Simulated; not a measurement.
**Al₂H (doublet): trial inputs and their diagnosis at distance Al1–H3 = 2.271 Å**

3 inputs are run for Al₂H (doublet) as typed; the log has to tell whether the result can be used and what must change.

Method: the settings change from run to run; program: unnamed code, Gaussian basis.

15 further runs of the same task are left out: 13 that didn't finish, 2 set aside as unsound or not needed.

### Step 1. What is computed

The geometry derives from a PBE0/def2-TZVP stationary point (not a proven minimum). One bond is set to the value named and the two fragments are kept rigid.

3 atoms, charge 0, spin multiplicity 2.

Atoms are counted from 1 here; the program's logs count them from 0.

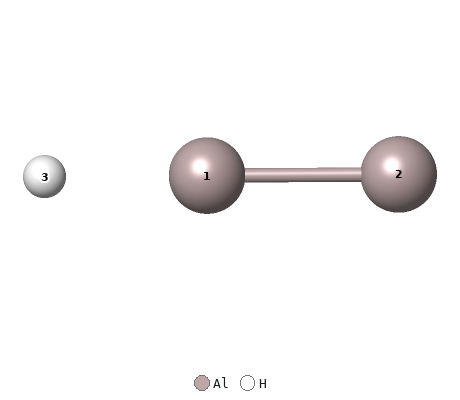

The structure; aluminium light grey, hydrogen white; atoms are numbered from 1 in the order of the file.

Geometry (Å):

```xyz
3

Al    0.0000    0.0000    0.1353
Al    0.0000    0.0000   -2.5416
H     0.0000    0.0000    2.4063
```

### Step 2. Input 1

Contents of in.yaml:

```yaml
crystal:
  periodic: [false, false, false]
  atoms:
    - {symbol: Al, position_ang: [0.000000, 0.000000, 0.135313]}
    - {symbol: Al, position_ang: [0.000000, 0.000000, -2.541625]}
    - {symbol: H, position_ang: [0.000000, 0.000000, 2.406313]}
basis:
  gaussian: {orbitals: "6-31++G**"}
magnetization: {spin_polarized: false, initial_magnetization: 1}
correlation: {active_space: {window: {electrons: 7, orbitals: 2}}}
scf: {lower_state_search: light}
```

On the command line:

```sh
dft run in.yaml --threads 1 --pin off --events-out ev --progress --plain --max-ram 2393MiB
```

What it wrote:

```text
Functional definition: HF
  name "HF"
  cite "Fock, Z. Phys. 61, 126 (1930) doi:10.1007/BF01340294"
  parent pbe
  exchange = exact_x
  correlation = 0
417 factors; integrals over basis functions are off by at most 1.1e-3 eV
mean field evaluation 1: about -13176.3145 eV, gradient 9.5e0 eV
mean field evaluation 2: about -13176.3228 eV, gradient 9.5e0 eV
mean field evaluation 4: about -13177.4058 eV, gradient 1.3e0 eV
mean field evaluation 8: about -13177.4394 eV, gradient 2.5e-1 eV
mean field evaluation 16: about -13177.1496 eV, gradient 3.1e0 eV
mean field evaluation 32: about -13177.2405 eV, gradient 2.0e0 eV
mean field -13177.44438632 eV, -484.2621492045 hartree, gradient 2.1e-6 eV, S^2 0.750000; 6 other end points of the search recorded, 0 dependent functions left out
reference -13177.44438632 eV, -484.2621492045 hartree; 14, 13 occupied and 38, 39 virtual orbitals, 417 factors
Error: 7 electrons in 2 orbitals form no window around the highest filled level of the reference
```

Run time: 0.36 s. Hardware: 1 thread of Intel Xeon Platinum 8488C, shared host.

**Diagnosis.** The run stopped with an error. The active window can't be built from these electrons and orbitals. Fix: choose counts that fit the spin, the electrons and the basis.

### Step 3. Input 2

Contents of in.yaml:

```yaml
crystal:
  periodic: [false, false, false]
  atoms:
    - {symbol: Al, position_ang: [0.000000, 0.000000, 0.135313]}
    - {symbol: Al, position_ang: [0.000000, 0.000000, -2.541625]}
    - {symbol: H, position_ang: [0.000000, 0.000000, 2.406313]}
basis:
  gaussian: {orbitals: 6-31G}
correlation: {method: fic_mrcisd_q, electrons: valence, active_space: {window: {electrons: 3, orbitals: 3}}}
magnetization: {spin_polarized: true, initial_magnetization: 1}
```

Launched as before.

What it wrote:

```text
Error: invalid value for `correlation.active_space`: it starts from restricted Hartree–Fock orbitals; set hamiltonian.xc: hf without magnetization.spin_polarized
```

Run time: 0.03 s. Hardware: 1 thread of Intel Xeon Platinum 8488C, shared host.

**Diagnosis.** The run was refused. An active space is asked on unrestricted orbitals. To mend it, drop spin_polarized: true.

### Step 4. Input 3

Contents of in.yaml:

```yaml
crystal:
  periodic: [false, false, false]
  atoms:
    - {symbol: Al, position_ang: [0.000000, 0.000000, 0.135313]}
    - {symbol: Al, position_ang: [0.000000, 0.000000, -2.541625]}
    - {symbol: H, position_ang: [0.000000, 0.000000, 2.406313]}
basis:
  gaussian: {orbitals: cc-pVDZ}
magnetization: {spin_polarized: false, initial_magnetization: 1}
hamiltonian: {xc: {name: PBE0}}
correlation: {method: CCSDT(Q), electrons: valence, diis_vectors: 2}
scf: {lower_state_search: off}
output: {forces: true}
```

The command is unchanged.

What it wrote:

```text
Error: YAML parse error: error: line 11 column 23: unknown variant `CCSDT(Q)`, expected one of mp2, rpa, ccsd, ccsd_t, bccd, bccd_t, ccsdt, ccsdt_q, ccsdt_q_b, ccsdtq, fci, sc_nevpt2, fic_nevpt4_sd, fic_mrcisd_q, fic_mrcisd_q_relaxed
  --> <input>:11:23
   |
 9 | magnetization: {spin_polarized: false, initial_magnetization: 1}
10 | hamiltonian: {xc: {name: PBE0}}
11 | correlation: {method: CCSDT(Q), electrons: valence, diis_vectors: 2}
   |                       ^ unknown variant `CCSDT(Q)`, expected one of mp2, rpa, ccsd, ccsd_t, bccd, bccd_t, ccsdt, ccsdt_q, ccsdt_q_b, ccsdtq, fci, sc_nevpt2, fic_nevpt4_sd, fic_mrcisd_q, fic_mrcisd_q_relaxed
12 | scf: {lower_state_search: off}
13 | output: {forces: true}
   |
```

It took 0.03 s on 1 thread of Intel Xeon Platinum 8488C, shared host.

What is wrong: The run was refused. The method's name isn't one that the program knows. Fix: name one from the list in the message.

### Step 5. Summary

| input | level | ended | cause | time |
| --- | --- | --- | --- | --- |
| 1 | CASSCF(7,2)/6-31++G** | stopped by an error | the active window can't be built from these electrons and orbitals | 0.36 s |
| 2 | MRCISD+Q(3,3)/6-31G | refused | an active space is asked on unrestricted orbitals | 0.03 s |
| 3 | 'CCSDT(Q)'/cc-pVDZ | refused | the method's name isn't one that the program knows | 0.03 s |

1 stopped by an error, 2 refused.
